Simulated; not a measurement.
## WO$_{4}$: single-point calculation

WO$_{4}$ (Fd-3m, 10 atoms in the cell), computed with DFT PBE+U+D3(BJ), scalar-relativistic, plane waves, PAW, Ueff = 6.2 eV on W d, spin-polarised.

The structure derives from an entry of the Crystallography Open Database. It belongs to a series of runs on one base structure; here: 4 of 4 Na taken out, relaxed. Figures and captions count atoms from 1; the log counts them from 0 in places.

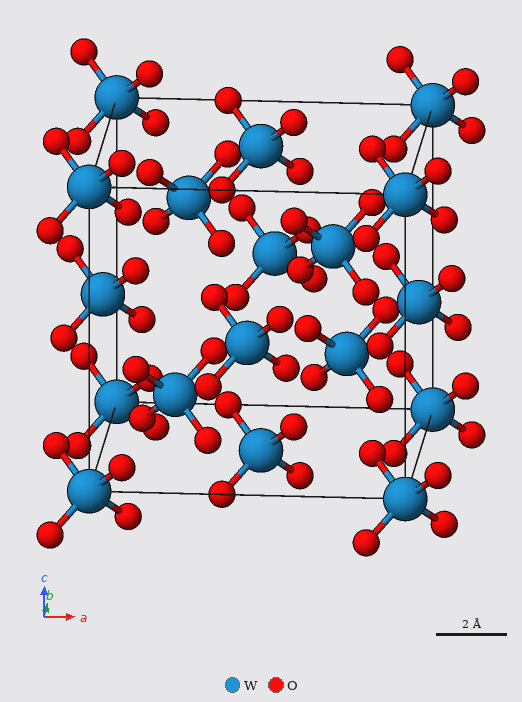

**Figure 1.** The structure (ball-and-stick view of the cell 4 times as large as that of the calculation, set on its symmetry axes, seen at an oblique angle).

The input:
```yaml
crystal:
  lattice:
    - [0.0, 4.5676356573, 4.5676356573]
    - [4.5676356573, 0.0, 4.5676356573]
    - [4.5676356573, 4.5676356573, 0.0]
  atoms:
    - { symbol: W, position: [0.0, 0.0, 0.0] }
    - { symbol: W, position: [0.25, 0.25, 0.25] }
    - { symbol: O, position: [0.8864409584, 0.8864409584, 0.8864409584] }
    - { symbol: O, position: [0.9093228751, 0.3635590416, 0.3635590416] }
    - { symbol: O, position: [0.8864409584, 0.8864409584, 0.3406771249] }
    - { symbol: O, position: [0.3635590416, 0.9093228751, 0.3635590416] }
    - { symbol: O, position: [0.3406771249, 0.8864409584, 0.8864409584] }
    - { symbol: O, position: [0.3635590416, 0.3635590416, 0.3635590416] }
    - { symbol: O, position: [0.8864409584, 0.3406771249, 0.8864409584] }
    - { symbol: O, position: [0.3635590416, 0.3635590416, 0.9093228751] }
basis:
  ecutwfc: 420
kpoints:
  mp_grid: { grid: [4, 4, 4] }
hamiltonian:
  xc: pbe
  dispersion: d3bj
  hubbard: { sites: [{ species: W, l: d, u_eff: 6.2 }] }
scf:
  occupations: { method: gaussian, width: 0.1 }
  lower_state_search: "off"
output:
  forces: true
  stress: true
  eigenvalues: true
  populations: true
magnetization:
  spin_polarized: true
```

Launch command:
```bash
dft run input.yaml --threads 2 --pin off --max-ram 5120MiB --backend cpu --events-out ev --progress --plain --runs-dir out
```

Output:
```
W: projections on atomic orbitals take those of the free atom [Kr 4d10 4f14] 5s2 5p6 5d4 6s2, of charge +0.00 (hamiltonian.pseudopotentials.projection_atoms); the dataset's partial waves leave at most 6.5e-5 of an orbital's norm unspanned inside its sphere
O: projections on atomic orbitals take those of the free atom [He] 2s2 2p4, of charge +0.00 (hamiltonian.pseudopotentials.projection_atoms); the dataset's partial waves leave at most 1.9e-8 of an orbital's norm unspanned inside its sphere
band count auto-derived: 52 (N_el = 76.0; filled up to band 38; 48 by the electrons, moments and atoms)
Engine: dft, aarch64-unknown-linux-gnu
Pseudopotentials: kind: paw
Pseudopotential: W, paw, valence charge 14, recommended cutoff 420 eV (normal), W.paw
Pseudopotential: O, paw, valence charge 6, recommended cutoff 420 eV (normal), O.paw
Functional definition: PBE
  parameter kappa = 0.804
  parameter beta = 0.06672455060314922
  exchange = pbe_x(kappa = kappa, mu = beta*pi^2/3)
  correlation = pbe_c(beta = beta)
Crystal: 10 atoms, lattice volume = 190.592 Å³
Basis set: ecut = 420 eV, 3719 PW (Γ), exchange–correlation on 90×90×90 points (8 copies of the dense FFT grid, shifted against one another)
Bands: 52, of which v1, the nominal top of the filled ones, is band 38 counted from 1 (37 counted from 0)
Symmetry: 48 space group operations
Space group: Fd-3m (ITA 227), of the structure as read, at distance tolerance 5.8e-5 Å
k-points: 8 of 64
Non-local potential: W, projectors of the file, l = 0: 3, l = 1: 2, l = 2: 2, l = 3: 1
Non-local potential: O, projectors of the file, l = 0: 2, l = 1: 2, l = 2: 1
PAW form: soft (Blöchl's): semilocal exchange-correlation on the pseudo side does not see the compensation charge
PAW one-centre angular grid: W, 590 points (default); XC on 64 Gauss nodes
PAW one-centre angular grid: O, 110 points (default); XC on 64 Gauss nodes
Initial density: superposition of atomic densities (chi_scale 0.1, normalization cell, long waves kept (reshape's long-wave potential 0.09 eV rms))
Initial wavefunctions: pseudopotential atomic-orbital guess
Functional: x = pbe(κ = 0.804, μ = 0.2195149727645171), c = pbe(β = 0.06672455060314922)
SCF iter   1: F=—  HF=-25285.648087 eV  |F-HF|=—  |Δ(HF+E_count)|=         —  Δρ=3.41e-2 (↑3.41e-2 ↓3.41e-2)  dr2=7.57e0  dr2_m=0.00e0  M=0.000 μB ∫|m|=0.000 μB  β_m=0.30  ethr=3.10e-3  ⟨swp⟩=6.1  Hψ=1505  notcnv=0  defer=32
preconditioner: auto → none  [metal: Δε(μ)=0.004 eV  Ē_g=11.767 eV  σ=0.100 eV  W_gap=0.02  n_scr=50 (ndim 8)  ℏωp=20.8 eV  f_vac=0.185  D(μ)=43.13/eV (n_scr^D=868)  sad-step TF]
SCF iter   2: F=—  HF=-25284.380999 eV  |F-HF|=—  |Δ(HF+E_count)|=    1.27e0  Δρ=2.02e-2 (↑2.02e-2 ↓2.02e-2)  dr2=2.24e0  dr2_m=0.00e0  M=0.000 μB ∫|m|=0.000 μB  β_m=0.45  ethr=3.10e-3  ⟨swp⟩=3.0  Hψ=788  notcnv=0  defer=44
SCF iter   3: F=—  HF=-25283.631313 eV  |F-HF|=—  |Δ(HF+E_count)|=   7.50e-1  Δρ=3.77e-2 (↑3.77e-2 ↓3.13e-2)  dr2=7.85e-1  dr2_m=1.96e0  M=4.000 μB ∫|m|=4.000 μB  ethr=2.95e-3  ⟨swp⟩=3.0  Hψ=671  notcnv=0  defer=44
Mixer restart at iter 3: flushing history
SCF iter   4: F=—  HF=-25284.674313 eV  |F-HF|=—  |Δ(HF+E_count)|=         —  Δρ=1.31e-2 (↑1.31e-2 ↓9.07e-3)  dr2=7.63e-1  dr2_m=7.54e-2  M=4.000 μB ∫|m|=4.393 μB  β_m=0.45  ethr=1.03e-3  ⟨swp⟩=3.4  Hψ=1463  notcnv=0  defer=76
SCF iter   5: F=—  HF=-25284.730246 eV  |F-HF|=—  |Δ(HF+E_count)|=   5.59e-2  Δρ=1.35e-2 (↑5.41e-3 ↓1.35e-2)  dr2=5.76e-1  dr2_m=4.27e-2  M=4.000 μB ∫|m|=4.584 μB  β_m=0.39  ethr=1.00e-3  ⟨swp⟩=3.1  Hψ=1571  notcnv=0  defer=64
SCF iter   6: F=—  HF=-25284.652745 eV  |F-HF|=—  |Δ(HF+E_count)|=   7.75e-2  Δρ=6.23e-3 (↑6.23e-3 ↓4.92e-3)  dr2=8.98e-2  dr2_m=3.40e-2  M=4.000 μB ∫|m|=4.624 μB  β_m=0.49  ethr=7.58e-4  ⟨swp⟩=2.0  Hψ=1240  notcnv=0  defer=64
SCF iter   7: F=—  HF=-25284.692178 eV  |F-HF|=—  |Δ(HF+E_count)|=   3.94e-2  Δρ=2.78e-3 (↑2.78e-3 ↓2.25e-3)  dr2=3.14e-3  dr2_m=1.04e-2  M=4.000 μB ∫|m|=4.889 μB  β_m=0.75  ethr=1.18e-4  ⟨swp⟩=2.2  Hψ=1136  notcnv=0  defer=64
SCF iter   8: F=—  HF=-25284.713690 eV  |F-HF|=—  |Δ(HF+E_count)|=   2.15e-2  Δρ=1.38e-3 (↑5.69e-4 ↓1.38e-3)  dr2=2.86e-3  dr2_m=9.54e-4  M=4.000 μB ∫|m|=5.164 μB  β_m=0.68  ethr=4.14e-6  ⟨swp⟩=2.6  Hψ=1471  notcnv=0  defer=64
SCF iter   9: F=—  HF=-25284.715320 eV  |F-HF|=—  |Δ(HF+E_count)|=   1.63e-3  Δρ=2.85e-4 (↑1.32e-4 ↓2.85e-4)  dr2=2.54e-4  dr2_m=4.12e-5  M=4.000 μB ∫|m|=5.283 μB  β_m=0.77  ethr=3.76e-6  ⟨swp⟩=2.2  Hψ=1437  notcnv=0  defer=64
SCF iter  10: F=—  HF=-25284.715438 eV  |F-HF|=—  |Δ(HF+E_count)|=   1.18e-4  Δρ=4.44e-5 (↑4.18e-5 ↓4.44e-5)  dr2=5.47e-6  dr2_m=1.30e-6  M=4.000 μB ∫|m|=5.311 μB  β_m=0.87  ethr=3.34e-7  ⟨swp⟩=2.4  Hψ=1236  notcnv=0  defer=64
SCF iter  11: F=—  HF=-25284.715612 eV  |F-HF|=—  |Δ(HF+E_count)|=   1.74e-4  Δρ=7.77e-6 (↑6.54e-6 ↓7.77e-6)  dr2=1.64e-7  dr2_m=2.84e-8  M=4.000 μB ∫|m|=5.314 μB  β_m=0.91  ethr=7.20e-9  ⟨swp⟩=2.1  Hψ=1304  notcnv=0  defer=64
SCF iter  12: F=-25284.715612 eV  HF=-25284.715612 eV  |F-HF|=5.49e-10  |Δ(HF+E_count)|=   2.27e-7  Δρ=2.00e-6 (↑1.55e-6 ↓2.00e-6)  dr2=1.19e-8  dr2_m=5.65e-10  M=4.000 μB ∫|m|=5.315 μB  ethr=1.32e-10  ⟨swp⟩=11.9  Hψ=3638  notcnv=0
SCF 1 converged in 12 iterations: F = -25284.715612 eV  dr2 = 1.19e-8
  greatest PAW one-centre occupation: 1.000 electrons in one spin orbital (limit 2), on the W atom at site 1 (counted from 0), in its partial waves of l = 0
```

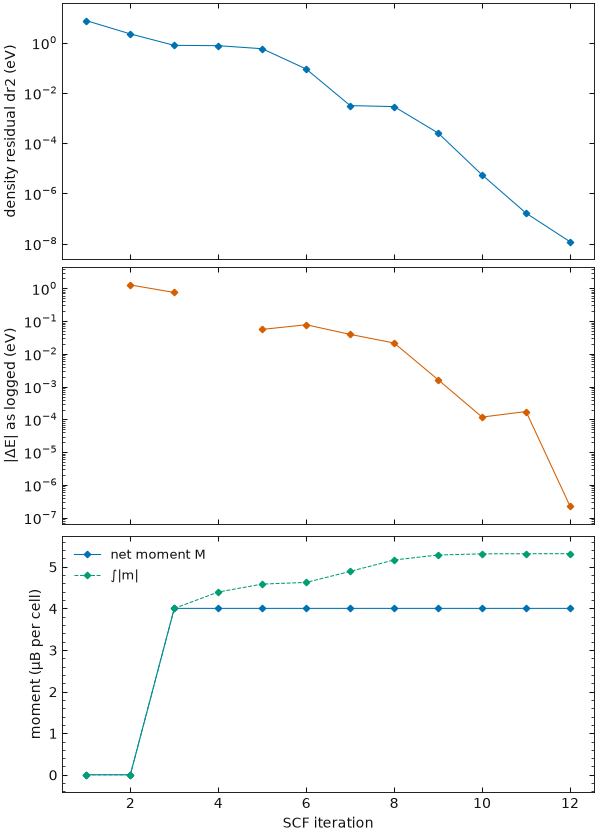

**Figure 2.** Convergence of the self-consistent field: density residual dr2, size of the energy change and magnetic moment against the SCF iteration. The residual falls at every step. The net moment goes from 0.0 to 4.0 μB per cell.

```
SCF converged after 12 iterations
Magnetization: 4.0000 μB (40.0000 up, 36.0000 down)
Absolute magnetization: 5.3151 μB (∫|ρ↑−ρ↓|, with the PAW one-centre terms)
Spin contamination: 0.0962 ħ² per cell (⟨S²⟩ above its minimum at these occupations)
Per-site moments (μB) at R_I (Å): [(-0.12634765772641685, 0.74118692450278), (-0.12634765772641707, 0.7411869245027807), (0.47668335086263874, 0.74118692450278), (0.47668335086263863, 0.7411869245027807), (0.4766833508626385, 0.7411869245027803), (0.47668335086263913, 0.7411869245027807), (0.47668335086263836, 0.7411869245027803), (0.4766833508626391, 0.7411869245027809), (0.47668335086263874, 0.7411869245027803), (0.47668335086263885, 0.7411869245027807)]
Free energy (F): -25284.715612 eV
Harris-Foulkes:  -25284.715612 eV  (|F-HF|=5.49e-10)
Internal energy: -25284.622095 eV  (E = F + TS)
E sigma→0 (E₀):  -25284.668854 eV
Entropy (-TS):   -0.093517 eV (-9.352 meV/atom)
Fermi energy:    0.553642 eV
--- Per-component energies (eV) ---
  E_band       = -1056.674554
  E_kinetic    = 2260.599694
  E_local      = -7547.101496  (includes V_loc(G=0)·N_el)
  E_nonlocal   = 386.254837
  E_hartree    = 2785.321841
  E_xc         = -1106.699556
  E_vxc        = -1206.028857  (∫ρ·V_xc dr)
  E_hubbard    = 14.421087  (on-site DFT+U / exact-exchange correction)
  E_vhub       = 5.584865  (the Hubbard potential's part of the band-sum identity)
  E_paw        = -18382.342784  (= ΣΔE_a)
  E_vpaw       = -526.645062  (= ΣTr[D̂ρ^β])
  E_aug_tail   = 0.018792  (compensation charges beyond the density's cutoff)
  E_ewald      = -3693.959152
  E_disp       = -1.135357  (pairwise vdW)
  E_smearing   = -0.093517  (= −TS)
  E_closure    = -0.000000  (closes the sum)
  Σ components = -25284.715612   (vs F -25284.715612, Δ=0.00e0)
--- Forces (eV/Å), atoms counted from 1 ---
  atom   1  W      0.00000000     0.00000000     0.00000000
  atom   2  W      0.00000000     0.00000000     0.00000000
  atom   3  O     -0.10794146    -0.10794146    -0.10794146
  atom   4  O      0.10794146    -0.10794146    -0.10794146
  atom   5  O      0.10794146     0.10794146    -0.10794146
  atom   6  O     -0.10794146     0.10794146    -0.10794146
  atom   7  O     -0.10794146     0.10794146     0.10794146
  atom   8  O      0.10794146     0.10794146     0.10794146
  atom   9  O      0.10794146    -0.10794146     0.10794146
  atom  10  O     -0.10794146    -0.10794146     0.10794146
  max |Σ_I F_I| component: 8.33e-17 eV/Å
--- Stress (GPa, compression-positive) ---
        0.450383      -0.000000       0.000000
       -0.000000       0.450383       0.000000
        0.000000      -0.000000       0.450383
  P = ⅓ Tr σ = 0.4504 GPa (4.504 kbar)
--- Band table (eV; the first three rows and the last of 16) ---
  k-point 0 ↑: bands = ["-73.1558", "-73.1554", "-37.5859", "-37.5859", "-37.5859", "-37.5791", "-37.5791", "-37.5791", "-16.6961", "-16.3154", "-15.8602", "-15.8602", "-15.8602", "-15.7727", "-15.7727", "-15.7727", "-3.0772", "-3.0772", "-2.8836", "-2.8836", "-2.8836", "-2.3174", "-2.3174", "-2.3174", "-2.1532", "-1.9695", "-1.9695", "-1.8947", "-1.3082", "-1.3082", "-1.3082", "-0.6764", "-0.6764", "-0.6764", "-0.3137", "-0.3137", "-0.3137", "-0.3048", "-0.3048", "-0.3048", "5.9888", "5.9888", "6.1021", "6.1021", "6.1739", "6.8838", "6.8838", "6.8838", "8.3343", "8.3343", "8.3343", "12.1087"]
  k-point 1 ↑: bands = ["-73.1556", "-73.1553", "-37.5863", "-37.5863", "-37.5858", "-37.5794", "-37.5788", "-37.5788", "-16.6485", "-16.3468", "-15.8861", "-15.8481", "-15.8481", "-15.7859", "-15.7859", "-15.7660", "-2.9968", "-2.9968", "-2.9426", "-2.8935", "-2.8935", "-2.4458", "-2.3038", "-2.3038", "-2.0903", "-2.0903", "-2.0152", "-1.7946", "-1.2237", "-1.2237", "-1.1992", "-0.6718", "-0.6718", "-0.6322", "-0.4910", "-0.3891", "-0.3891", "-0.3522", "-0.3197", "-0.3197", "6.0091", "6.0091", "6.1147", "6.1147", "6.5778", "6.8812", "6.9014", "6.9014", "8.1392", "8.3237", "8.3237", "10.8470"]
  k-point 2 ↑: bands = ["-73.1554", "-73.1553", "-37.5866", "-37.5866", "-37.5857", "-37.5796", "-37.5785", "-37.5785", "-16.5817", "-16.3983", "-15.9077", "-15.8218", "-15.8218", "-15.8132", "-15.8132", "-15.7628", "-2.9969", "-2.9455", "-2.9455", "-2.8434", "-2.8434", "-2.5248", "-2.2751", "-2.2751", "-2.2574", "-2.2574", "-1.8491", "-1.7828", "-1.0871", "-1.0871", "-0.9582", "-0.7912", "-0.7486", "-0.7486", "-0.5622", "-0.4400", "-0.4400", "-0.4259", "-0.3302", "-0.3302", "6.0317", "6.0317", "6.1245", "6.1245", "6.8938", "6.9047", "6.9188", "6.9188", "8.3129", "8.3129", "8.4778", "9.4734"]
  k-point 7 ↓: bands = ["-73.3008", "-73.3008", "-37.7772", "-37.7772", "-37.7726", "-37.7726", "-37.7679", "-37.7679", "-15.6221", "-15.6221", "-15.0409", "-15.0409", "-14.9628", "-14.9628", "-14.9265", "-14.9265", "-2.7392", "-2.7392", "-2.3355", "-2.3355", "-2.2075", "-2.2075", "-2.1803", "-2.1803", "-2.0103", "-2.0103", "-1.3311", "-1.3311", "-0.3195", "-0.3195", "-0.0844", "-0.0844", "0.3213", "0.3213", "0.5013", "0.5013", "0.5984", "0.5984", "0.5988", "0.5988", "5.7718", "5.7718", "5.8753", "5.8753", "6.8730", "6.8730", "7.1077", "7.1077", "8.1132", "8.1132", "9.3347", "9.3347"]
Occupation matrices written to [file]
--- Löwdin populations: 10 sites ---
  site symbol       q [e]    m [muB]
     0      W     12.1295    -0.3997
     1      W     12.1295    -0.3997
     2      O      6.4091     0.6031
     3      O      6.4091     0.6031
     4      O      6.4091     0.6031
     5      O      6.4091     0.6031
     6      O      6.4091     0.6031
     7      O      6.4091     0.6031
     8      O      6.4091     0.6031
     9      O      6.4091     0.6031
  spilling = 0.006164 (of n_electrons = 76.000000)
```

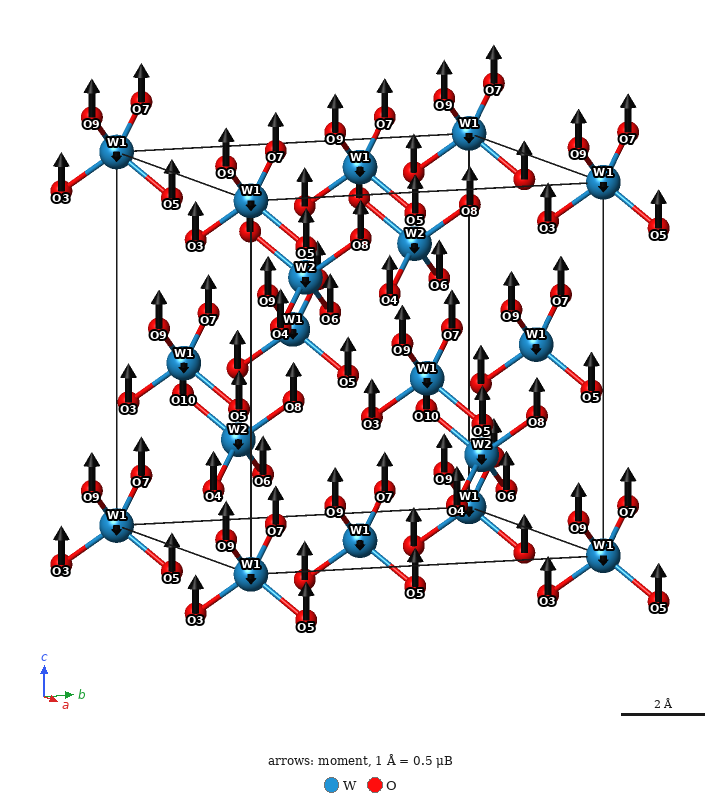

**Figure 3.** Magnetic moments of the sites as black arrows (ball-and-stick view of the cell 4 times as large as that of the calculation, set on its symmetry axes, seen slightly off an axis; atoms are numbered from 1 in the order of the input); small moments hardly show. The run is collinear, so the axis drawn is arbitrary. Site moments: all 8 O atoms (0.48 μB); W1, W2 (−0.13 μB). They are counted near the atoms and needn't add up to the moment of the cell.

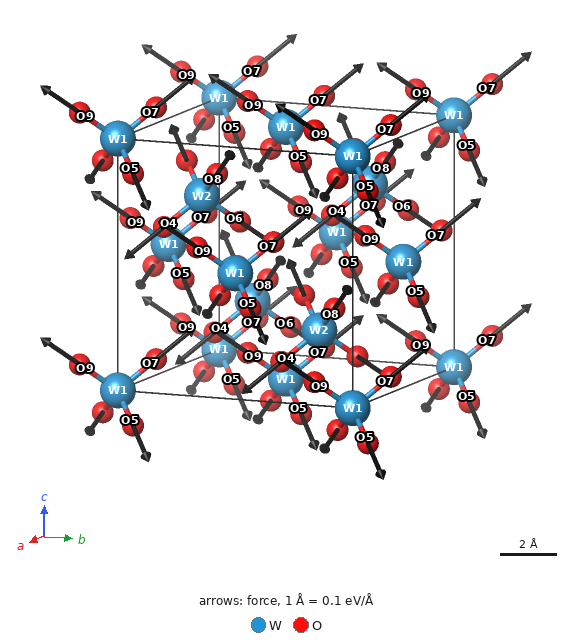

**Figure 4.** Forces on the atoms as black arrows (ball-and-stick view of the cell 4 times as large as that of the calculation, set on its symmetry axes, seen slightly off an axis; atoms are numbered from 1 in the order of the input). The largest act on all 8 O atoms (0.19 eV/Å). The geometry is not a stationary point of this energy.

Results in brief:

```tsv
quantity	value
outcome	converged
space group (tolerance 0.01 Å)	Fd-3m (227)
electrons treated	76
free energy	−25284.7156 eV
Fermi energy	0.554 eV
gap on the k-point mesh	none (metallic)
net moment of the cell	4.00 μB
integrated absolute moment	5.32 μB
pressure	0.45 GPa
largest force (length of the vector)	0.187 eV/Å
hardware	2 threads of Arm Neoverse V2, 24 GiB of memory available, shared host
wall time	5.6 s (CPU time 11 s)
peak memory	0.56 GiB
```

Remarks:

The electronic state found may not be the lowest one. Warnings of the run: spin is on but no starting moments are given. Spin–orbit coupling is left out, which matters for W.
